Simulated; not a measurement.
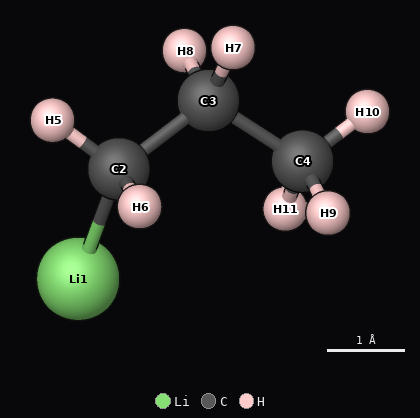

The structure as given in the input (ball-and-stick view, seen at a tilt; atoms are numbered from 1 in the order of the input). Sticks mark near contacts. Bond lengths as drawn: C–C 1.52 to 1.53 Å, C–H 1.09 to 1.10 Å and C–Li 1.99 Å.

# Run report: C3H7Li, single-point calculation

C3H7Li, computed with RHF-CCSD(T), frozen core/def2-TZVPP.

The geometry comes from this level: PBE0-D4/def2-TZVP.

The input
```yaml
crystal:
  periodic: [false, false, false]
  atoms:
    - {symbol: Li, position_ang: [-2.825431, 0.081768, 0.101884]}
    - {symbol: C, position_ang: [-1.061355, 0.999466, 0.139534]}
    - {symbol: C, position_ang: [0.131245, 0.182757, -0.354608]}
    - {symbol: C, position_ang: [0.237053, -1.183215, 0.306813]}
    - {symbol: H, position_ang: [-1.105061, 1.948605, -0.414552]}
    - {symbol: H, position_ang: [-0.869400, 1.300285, 1.183118]}
    - {symbol: H, position_ang: [1.090223, 0.702868, -0.193559]}
    - {symbol: H, position_ang: [0.062801, 0.038037, -1.440678]}
    - {symbol: H, position_ang: [0.289352, -1.083257, 1.395936]}
    - {symbol: H, position_ang: [1.120351, -1.741902, -0.018774]}
    - {symbol: H, position_ang: [-0.643618, -1.800152, 0.081397]}
basis:
  gaussian: {orbitals: def2-TZVPP}
correlation: {method: ccsd_t}
```

Run as:
```bash
dft run in.yaml --threads 2 --pin off --events-out ev --progress --plain --max-ram 4352MiB
```

The program's output
```
Functional definition: HF
  name "HF"
  cite "Fock, Z. Phys. 61, 126 (1930) doi:10.1007/BF01340294"
  parent pbe
  exchange = exact_x
  correlation = 0
1245 factors; integrals over basis functions are off by at most 9.6e-4 eV
mean field evaluation 1: about -3400.3424 eV, gradient 4.1e1 eV
mean field evaluation 2: about -3400.3458 eV, gradient 4.1e1 eV
mean field evaluation 4: about -3404.7881 eV, gradient 3.5e0 eV
mean field evaluation 8: about -3404.8419 eV, gradient 3.6e-4 eV
mean field evaluation 16: about -3404.8391 eV, gradient 2.2e-1 eV
mean field -3404.84190959 eV, -125.1256322927 hartree, gradient 1.8e-6 eV, S^2 0.000000; 0 other end points of the search recorded, 0 dependent functions left out
3 core orbitals not correlated: weight in the atoms' cores, before any rotation towards them, 1.000 or more for the frozen orbitals, at most 0.000 for the correlated occupied ones
reference -3404.84190959 eV, -125.1256322927 hartree; 11, 11 occupied and 196, 196 virtual orbitals, 1245 factors
second order -15.92359276 eV of doubles, -0.00000000 eV of singles
cycle   1  -16.60415756 eV  change   -6.8e-1 eV  update   7.6e-2
cycle   2  -16.98284894 eV  change   -3.8e-1 eV  update   2.2e-2
cycle   3  -17.04381315 eV  change   -6.1e-2 eV  update   1.1e-2
cycle   4  -17.04243526 eV  change    1.4e-3 eV  update   4.1e-3
cycle   5  -17.04131244 eV  change    1.1e-3 eV  update   2.9e-3
cycle   6  -17.04178597 eV  change   -4.7e-4 eV  update   1.3e-3
cycle   7  -17.04156562 eV  change    2.2e-4 eV  update   4.4e-4
cycle   8  -17.04149320 eV  change    7.2e-5 eV  update   1.5e-4
cycle   9  -17.04149178 eV  change    1.4e-6 eV  update   4.6e-5
cycle  10  -17.04148160 eV  change    1.0e-5 eV  update   1.6e-5
```

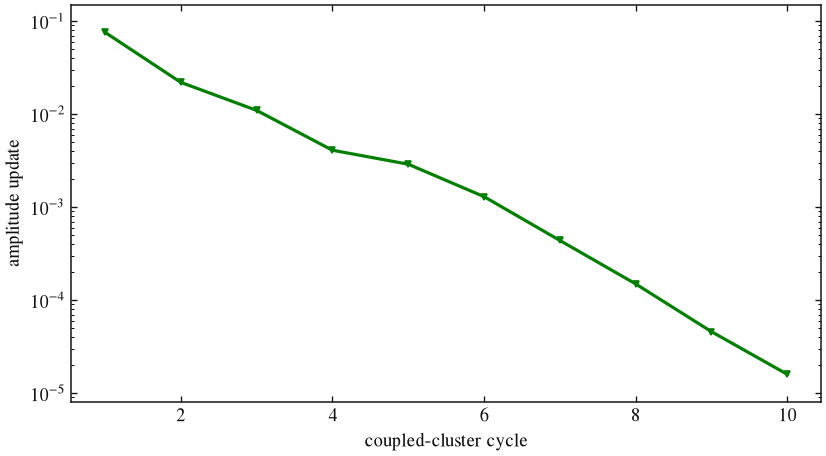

Convergence of the coupled-cluster equations: amplitude update against the coupled-cluster cycle. The residual falls at every step.

```
perturbative correction -0.63380709 eV, -0.0232919810 hartree
Total energy: -3422.51719828 eV, -125.7751871715 hartree
```

Key numbers

| quantity | value |
| --- | --- |
| outcome | converged |
| total energy | −3422.5172 eV |
| mean-field energy | −3404.8419 eV |
| CCSD correlation | −17.0415 eV |
| (T) correction | −0.6338 eV |
| T1 diagnostic | 0.010 |
| SCF solution under orbital rotations | stable |
| hardware | 2 threads of AMD EPYC, 23 GiB of memory available, shared host |
| wall time | 55 s (CPU time 1.8 min) |
| peak memory | 3.1 GiB |
